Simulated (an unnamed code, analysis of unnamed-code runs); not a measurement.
# Migration in CsCaF3 (Pm-3m): Na_i hop between interstitial places, charge +1

How high is the barrier when Na changes place in CsCaF3 (Pm-3m)? The case: Na_i hop between interstitial places, charge +1, in a cell of 40 host atoms with 1 Na put in.

Program: the unnamed code. Level of theory: plane-wave PAW DFT, PBEsol; nudged elastic band between two relaxed defect structures at fixed charge in a uniform background. Results are calculated unless marked as measured.

## (1) The starting structure

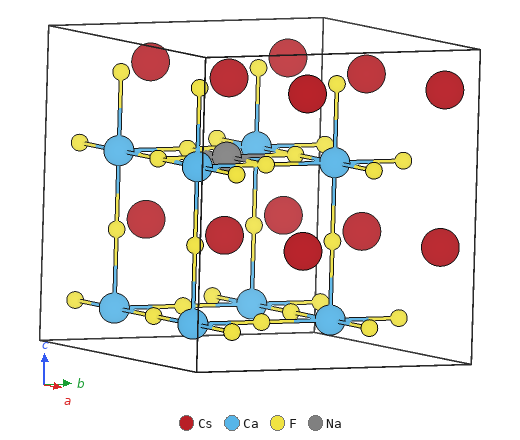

The starting structure, seen slightly off an axis (caesium red, calcium blue, fluorine yellow, sodium grey). Some periodic images of atoms are drawn too.

The cell holds 41 atoms: 8 Cs, 8 Ca, 24 F and 1 Na. Its edges and angles: a = 8.987 Å, b = 8.987 Å, c = 8.987 Å, α = 90.0°, β = 90.0°, γ = 90.0°. It derives from CsCaF3 (space group Pm-3m). Nearest the centre at fractional (1.000, 0.125, 0.125): Cs1 at 1.59 Å, F3 at 1.59 Å, Na41 at 1.59 Å, Ca2 at 2.75 Å, F5 at 2.75 Å, F4 at 2.75 Å, Ca22 at 2.75 Å, F25 at 2.75 Å. The cell carries charge +1.

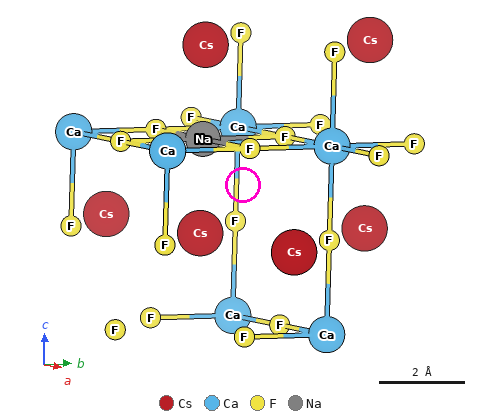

The atoms within 5 Å of the centre. A ring marks the middle of the ideal hop wherever no atom is near it.

The cell's shortest repeat is 9.0 Å.

## (2) Relaxation of the start point, charge +1

A barrier is counted from a minimum, so both ends are relaxed first. Small random displacements break the symmetry of the ideal sites, so that the defect can distort if it gains by it. The charge of +1 is set by the electron count, and a uniform background keeps the cell neutral.

qp1.start/input.yaml reads:

```yaml
crystal:
  lattice:
    - [8.98746522, 0.0, 0.0]
    - [0.0, 8.98746522, 0.0]
    - [0.0, 0.0, 8.98746522]
  atoms:
    - { symbol: Cs, position: [0.0, 0.0, 0.0] }
    - { symbol: Ca, position: [0.25, 0.25, 0.25] }
    - { symbol: F, position: [0.0, 0.25, 0.25] }
    - { symbol: F, position: [0.25, 0.0, 0.25] }
    - { symbol: F, position: [0.25, 0.25, 0.0] }
    - { symbol: Cs, position: [0.0, 0.0, 0.5] }
    - { symbol: Ca, position: [0.25, 0.25, 0.75] }
    - { symbol: F, position: [0.0, 0.25, 0.75] }
    - { symbol: F, position: [0.25, 0.0, 0.75] }
    - { symbol: F, position: [0.25, 0.25, 0.5] }
    - { symbol: Cs, position: [0.0, 0.5, 0.0] }
    - { symbol: Ca, position: [0.25, 0.75, 0.25] }
    - { symbol: F, position: [0.0, 0.75, 0.25] }
    - { symbol: F, position: [0.25, 0.5, 0.25] }
    - { symbol: F, position: [0.25, 0.75, 0.0] }
    - { symbol: Cs, position: [0.0, 0.5, 0.5] }
    - { symbol: Ca, position: [0.25, 0.75, 0.75] }
    - { symbol: F, position: [0.0, 0.75, 0.75] }
    - { symbol: F, position: [0.25, 0.5, 0.75] }
    - { symbol: F, position: [0.25, 0.75, 0.5] }
    - { symbol: Cs, position: [0.5, 0.0, 0.0] }
    - { symbol: Ca, position: [0.75, 0.25, 0.25] }
    - { symbol: F, position: [0.5, 0.25, 0.25] }
    - { symbol: F, position: [0.75, 0.0, 0.25] }
    - { symbol: F, position: [0.75, 0.25, 0.0] }
    - { symbol: Cs, position: [0.5, 0.0, 0.5] }
    - { symbol: Ca, position: [0.75, 0.25, 0.75] }
    - { symbol: F, position: [0.5, 0.25, 0.75] }
    - { symbol: F, position: [0.75, 0.0, 0.75] }
    - { symbol: F, position: [0.75, 0.25, 0.5] }
    - { symbol: Cs, position: [0.5, 0.5, 0.0] }
    - { symbol: Ca, position: [0.75, 0.75, 0.25] }
    - { symbol: F, position: [0.5, 0.75, 0.25] }
    - { symbol: F, position: [0.75, 0.5, 0.25] }
    - { symbol: F, position: [0.75, 0.75, 0.0] }
    - { symbol: Cs, position: [0.5, 0.5, 0.5] }
    - { symbol: Ca, position: [0.75, 0.75, 0.75] }
    - { symbol: F, position: [0.5, 0.75, 0.75] }
    - { symbol: F, position: [0.75, 0.5, 0.75] }
    - { symbol: F, position: [0.75, 0.75, 0.5] }
    - { symbol: Na, position: [0.0, 0.0, 0.25] }
total_charge: 1
basis:
  ecutwfc: 420
  xc_grid: 2
hamiltonian:
  xc: pbesol
kpoints:
  mp_grid: { grid: [1, 1, 1] }
scf:
  occupations: { method: fixed }
  max_iter: 80
output:
  forces: true
relax:
  f_tol: 0.02
  max_steps: 70
  random_displacement: { amplitude: 0.03, seed: 7482 }
```

On the command line:

```console
$ dft run input.yaml --threads 4 --pin off --max-ram 7536MiB --backend cpu --events-out ev --progress --plain --runs-dir out
```

Numbers of over 12 decimals in the logs are rounded to 6 here.

Output:

```text
[... repeated set-up lines and file paths are left out, and long positions are rounded to six places ...]
The last accepted step is kept in <dir> (removed where the run ends without a failure and the disk answers)
Engine: dft, aarch64-unknown-linux-gnu
Pseudopotentials: kind: paw
Pseudopotential: Cs, paw, valence charge 9, recommended cutoff 420 eV (normal), Cs.paw
Pseudopotential: Ca, paw, valence charge 10, recommended cutoff 420 eV (normal), Ca.paw
Pseudopotential: F, paw, valence charge 7, recommended cutoff 420 eV (normal), F.paw
Pseudopotential: Na, paw, valence charge 9, recommended cutoff 420 eV (normal), Na.paw
Functional definition: PBEsol
  exchange = pbesol_x
  correlation = pbesol_c
Crystal: 41 atoms, lattice volume = 725.958 Å³
Basis set: ecut = 420 eV, 14147 PW (Γ), exchange–correlation on 128×128×128 points (8 copies of the dense FFT grid, shifted against one another)
Bands: 205, of which v1, the nominal top of the filled ones, is band 164 counted from 1 (163 counted from 0)
Symmetry: 1 space group operations
k-points: 1
Non-local potential: Cs, projectors of the file, l = 0: 3, l = 1: 2, l = 2: 2, l = 3: 2
Non-local potential: Ca, projectors of the file, l = 0: 3, l = 1: 2, l = 2: 2
Non-local potential: F, projectors of the file, l = 0: 2, l = 1: 2, l = 2: 1
Non-local potential: Na, projectors of the file, l = 0: 3, l = 1: 2, l = 2: 1
PAW form: soft (Blöchl's): semilocal exchange-correlation on the pseudo side does not see the compensation charge
PAW frozen core: Cs, regenerated for the run's functional, and the local potential with it (the file was generated under x = pbe(κ = 0.804, μ = 0.219515), c = pbe(β = 0.066725))
PAW frozen core: Ca, regenerated for the run's functional, and the local potential with it (the file was generated under x = pbe(κ = 0.804, μ = 0.219515), c = pbe(β = 0.066725))
PAW frozen core: F, regenerated for the run's functional, and the local potential with it (the file was generated under x = pbe(κ = 0.804, μ = 0.219515), c = pbe(β = 0.066725))
PAW frozen core: Na, regenerated for the run's functional, and the local potential with it (the file was generated under x = pbe(κ = 0.804, μ = 0.219515), c = pbe(β = 0.066725))
PAW one-centre angular grid: Cs, 194 points (default); XC on 64 Gauss nodes
PAW one-centre angular grid: Ca, 110 points (default); XC on 64 Gauss nodes
PAW one-centre angular grid: F, 110 points (default); XC on 64 Gauss nodes
PAW one-centre angular grid: Na, 110 points (default); XC on 64 Gauss nodes
Initial density: superposition of atomic densities (neutral atoms scaled as one to the charged cell's electrons: chi_scale 0, normalization atom), corrected by the library's trained network
Initial wavefunctions: pseudopotential atomic-orbital guess
Functional: x = pbesol(κ = 0.804, μ = 0.123457), c = pbesol(β = 0.046)
SCF iter   1: F=—  HF=-79803.605319 eV  |F-HF|=—  |Δ(HF+E_count)|=         —  Δρ=2.32e-2  dr2=1.19e1  ethr=1.77e-3  ⟨swp⟩=5.0  Hψ=610  notcnv=0  defer=38
preconditioner: auto → Resta (q_TF=auto, 2.390 Å⁻¹)  ε∞=2.9  [insulator: Δε(μ)=6.803 eV  Ē_g=17.473 eV  n_scr=170 (ndim 8)  ℏωp=24.3 eV  f_vac=0.033  ε∞_Penn≈2.9]
SCF iter   2: F=—  HF=-79799.964838 eV  |F-HF|=—  |Δ(HF+E_count)|=    3.64e0  Δρ=1.19e-2  dr2=3.59e0  ethr=1.77e-3  ⟨swp⟩=3.0  Hψ=363  notcnv=0  defer=38
SCF iter   3: F=—  HF=-79798.428117 eV  |F-HF|=—  |Δ(HF+E_count)|=    1.54e0  Δρ=6.45e-3  dr2=2.80e-1  ethr=1.09e-3  ⟨swp⟩=4.0  Hψ=395  notcnv=0  defer=39
SCF iter   4: F=—  HF=-79798.359842 eV  |F-HF|=—  |Δ(HF+E_count)|=   6.83e-2  Δρ=3.70e-3  dr2=6.67e-2  ethr=8.54e-5  ⟨swp⟩=4.0  Hψ=394  notcnv=0  defer=39
SCF iter   5: F=—  HF=-79798.345423 eV  |F-HF|=—  |Δ(HF+E_count)|=   1.44e-2  Δρ=7.05e-4  dr2=3.28e-3  ethr=2.03e-5  ⟨swp⟩=6.0  Hψ=330  notcnv=0  defer=39
SCF iter   6: F=—  HF=-79798.341816 eV  |F-HF|=—  |Δ(HF+E_count)|=   3.61e-3  Δρ=2.14e-4  dr2=2.99e-4  ethr=1.00e-6  ⟨swp⟩=3.0  Hψ=372  notcnv=0  defer=39
SCF iter   7: F=—  HF=-79798.341989 eV  |F-HF|=—  |Δ(HF+E_count)|=   1.73e-4  Δρ=1.19e-4  dr2=6.62e-5  ethr=9.13e-8  ⟨swp⟩=2.0  Hψ=333  notcnv=0  defer=39
SCF iter   8: F=-79798.341998 eV  HF=-79798.341998 eV  |F-HF|=8.98e-7  |Δ(HF+E_count)|=   8.12e-6  Δρ=3.90e-5  dr2=8.66e-6  ethr=3.05e-9  ⟨swp⟩=2.0  Hψ=694  notcnv=0
SCF 1 converged in 8 iterations: F = -79798.341998 eV  dr2 = 8.66e-6
  greatest PAW one-centre occupation: 1.006 electrons in one spin orbital (limit 2), on the Na atom at site 40 (counted from 0), in its partial waves of l = 1
relax step   1: F+E_penalty+E_count = -79798.34199842 eV  Δ(F+E_penalty+E_count) = +0.000e0 eV  max|allowed force component| = 6.237e0 eV/Å  Δτ_max = 0.0000 Å  (8 SCF iters, dr2 threshold 1.00e-5 eV, accepted)
[... the SCF cycles and remarks between the steps are left out from here to the last step ...]
relax step   2: F+E_penalty+E_count = -79800.30085589 eV  Δ(F+E_penalty+E_count) = -1.959e0 eV  max|allowed force component| = 2.876e0 eV/Å  Δτ_max = 0.1950 Å  (6 SCF iters, dr2 threshold 1.00e-4 eV, accepted)
relax step   3: F+E_penalty+E_count = -79801.10090702 eV  Δ(F+E_penalty+E_count) = -8.001e-1 eV  max|allowed force component| = 7.984e-1 eV/Å  Δτ_max = 0.1949 Å  (6 SCF iters, dr2 threshold 1.00e-4 eV, accepted)
relax step   4: F+E_penalty+E_count = -79801.21142330 eV  Δ(F+E_penalty+E_count) = -1.105e-1 eV  max|allowed force component| = 1.535e-1 eV/Å  Δτ_max = 0.1303 Å  (6 SCF iters, dr2 threshold 4.91e-5 eV, accepted)
relax step   5: F+E_penalty+E_count = -79801.22189936 eV  Δ(F+E_penalty+E_count) = -1.048e-2 eV  max|allowed force component| = 2.374e-2 eV/Å  Δτ_max = 0.0316 Å  (6 SCF iters, dr2 threshold 1.47e-6 eV, accepted)
SCF iter   1: F=—  HF=-79801.226033 eV  |F-HF|=—  |Δ(HF+E_count)|=         —  Δρ=5.98e-4  dr2=1.25e-3  ethr=4.05e-6  ⟨swp⟩=4.0  Hψ=384  notcnv=0  defer=39
SCF iter   2: F=—  HF=-79801.225631 eV  |F-HF|=—  |Δ(HF+E_count)|=   4.02e-4  Δρ=2.78e-4  dr2=2.47e-4  ethr=3.82e-7  ⟨swp⟩=2.0  Hψ=282  notcnv=0  defer=38
SCF iter   3: F=—  HF=-79801.225576 eV  |F-HF|=—  |Δ(HF+E_count)|=   5.48e-5  Δρ=4.05e-5  dr2=4.83e-6  ethr=7.52e-8  ⟨swp⟩=2.0  Hψ=328  notcnv=0  defer=32
SCF iter   4: F=—  HF=-79801.222309 eV  |F-HF|=—  |Δ(HF+E_count)|=   3.27e-3  Δρ=2.91e-5  dr2=3.44e-6  ethr=1.47e-9  ⟨swp⟩=2.0  Hψ=337  notcnv=0  defer=32
SCF iter   5: F=—  HF=-79801.222308 eV  |F-HF|=—  |Δ(HF+E_count)|=   3.31e-7  Δρ=7.83e-6  dr2=2.27e-7  ethr=1.05e-9  ⟨swp⟩=2.0  Hψ=328  notcnv=0  defer=32
SCF iter   6: F=-79801.222309 eV  HF=-79801.222309 eV  |F-HF|=2.52e-8  |Δ(HF+E_count)|=   2.16e-7  Δρ=2.96e-6  dr2=4.23e-8  ethr=3.05e-11  ⟨swp⟩=4.0  Hψ=638  notcnv=0
SCF 6 converged in 6 iterations: F = -79801.222309 eV  dr2 = 4.23e-8
relax step   6: F+E_penalty+E_count = -79801.22230868 eV  Δ(F+E_penalty+E_count) = -4.093e-4 eV  max|allowed force component| = 1.325e-3 eV/Å  Δτ_max = 0.0091 Å  (6 SCF iters, accepted)
SCF converged after 6 iterations
Free energy (F): -79801.222309 eV
Harris-Foulkes:  -79801.222309 eV  (|F-HF|=2.52e-8)
Internal energy: -79801.222309 eV  (E = F + TS)
E sigma→0 (E₀):  -79801.222309 eV
Fermi energy:    2.952578 eV
--- Per-component energies (eV) ---
  E_band       = -2103.568046
  E_kinetic    = 8458.443885
  E_local      = -24164.186057  (includes V_loc(G=0)·N_el)
  E_nonlocal   = 2651.460804
  E_hartree    = 9070.825987
  E_xc         = -4414.155249
  E_vxc        = -4882.276676  (∫ρ·V_xc dr)
  E_paw        = -51462.251125  (= ΣΔE_a)
  E_vpaw       = -2308.709324  (= ΣTr[D̂ρ^β])
  E_aug_tail   = 0.048818  (compensation charges beyond the density's cutoff)
  E_ewald      = -19944.586324
  E_core_change = 3.176952  (= ΣΔE_core)
  E_smearing   = -0.000000  (= −TS)
  E_closure    = 0.000000  (closes the sum)
  E_deformation_potential = 14.934831  (in the stress; not in F)
  Σ components = -79801.222309   (vs F -79801.222309, Δ=0.00e0)
--- Forces (eV/Å), atoms counted from 1 ---
  atom   1  Cs     0.00010494    -0.00024394     0.00058518
  atom   2  Ca    -0.00083610    -0.00077033     0.00000656
  atom   3  F      0.00005870     0.00132583     0.00011077
  atom   4  F      0.00096736     0.00003269    -0.00029368
  atom   5  F      0.00051355     0.00041629    -0.00086838
  [... 7 atoms left out ...]
  atom  13  F     -0.00008827    -0.00080780     0.00042361
  [... 8 atoms left out ...]
  atom  22  Ca     0.00079954    -0.00067472     0.00007975
  [... 1 atom left out ...]
  atom  24  F     -0.00124100    -0.00000670     0.00010598
  atom  25  F     -0.00010262     0.00017980    -0.00082801
  [... 15 atoms left out ...]
  atom  41  Na    -0.00018494     0.00055038    -0.00003956
  max |Σ_I F_I| component: 3.39e-5 eV/Å
--- Relaxed structure (6 steps of the walk, 6 accepted, 0 SCFs on fresh bases) ---
  F+E_penalty+E_count = -79801.22230868 eV   max|allowed force component| = 1.325e-3 eV/Å
  atoms:
    - { symbol: Cs, position: [-0.000250, -0.000230, -0.053324] }
    - { symbol: Ca, position: [0.253491, 0.253270, 0.249970] }
    - { symbol: F, position: [-0.000186, 0.238050, 0.249938] }
    - { symbol: F, position: [0.238448, -0.000424, 0.250065] }
    - { symbol: F, position: [0.245929, 0.245760, -6.231396319055544e-6] }
    [... 7 atoms left out ...]
    - { symbol: F, position: [-0.000168, 0.760872, 0.249806] }
    [... 8 atoms left out ...]
    - { symbol: Ca, position: [0.746137, 0.253260, 0.249955] }
    [... 1 atom left out ...]
    - { symbol: F, position: [0.761293, -0.000421, 0.249904] }
    - { symbol: F, position: [0.753587, 0.245875, -2.8309956805786747e-5] }
    [... 15 atoms left out ...]
    - { symbol: Na, position: [-0.000120, -0.000567, 0.250001] }
```

Run time: 19 s. Hardware: 4 threads of Arm Neoverse V1, shared host; peak memory 0.78 GiB.

Step by step:

| step | energy less that of the first step (eV) | largest force component (eV/Å) |
| --- | --- | --- |
| 1 | 0.0000 | 6.2370 |
| 2 | -1.9589 | 2.8760 |
| 3 | -2.7589 | 0.7984 |
| 4 | -2.8694 | 0.1535 |
| 5 | -2.8799 | 0.0237 |
| 6 | -2.8803 | 0.0013 |

The atoms that moved most (Å, from the sites as typed, ahead of the random displacement, the mean shift of all atoms taken out):

| atom | dx | dy | dz | length |
| --- | --- | --- | --- | --- |
| Cs6 | 0.000 | 0.001 | 0.480 | 0.480 |
| Cs1 | 0.000 | 0.001 | -0.479 | 0.479 |
| F3 | 0.000 | -0.104 | 0.000 | 0.104 |
| F24 | 0.103 | -0.001 | -0.001 | 0.103 |
| F4 | -0.102 | -0.001 | 0.001 | 0.102 |
| F13 | 0.000 | 0.101 | -0.001 | 0.101 |
| Ca27 | -0.037 | 0.037 | 0.000 | 0.053 |
| Ca7 | 0.037 | 0.037 | 0.000 | 0.052 |

Neighbours of Na41 at the end:

| atom | distance (Å) |
| --- | --- |
| F13 | 2.144 |
| F4 | 2.144 |
| F24 | 2.144 |
| F3 | 2.145 |
| Cs6 | 2.726 |
| Cs1 | 2.726 |
| Ca12 | 3.223 |
| Ca32 | 3.224 |
| Ca2 | 3.225 |
| Ca22 | 3.226 |

Read from the output:

```yaml
free_energy: -79801.2223 eV
largest_move_from_the_ideal_geometry_of_this_structure_a_common_shift_of_the_far_atoms_taken_out: 0.4796 Å
```

The relaxation gained 2.880 eV and ended with a largest force component of 0.0013 eV/Å.

(Continued in part 2 of 4.)

[Logs are printed without paths, hosts, clocks, repeated set-up lines and the standing remarks that a program may print on its own settings, such as how far it seeks lower states.]

[Hosts, paths, dates, database ids (printed as entryN), source tags and the programs' standing remarks are cut or masked in the printed files.]
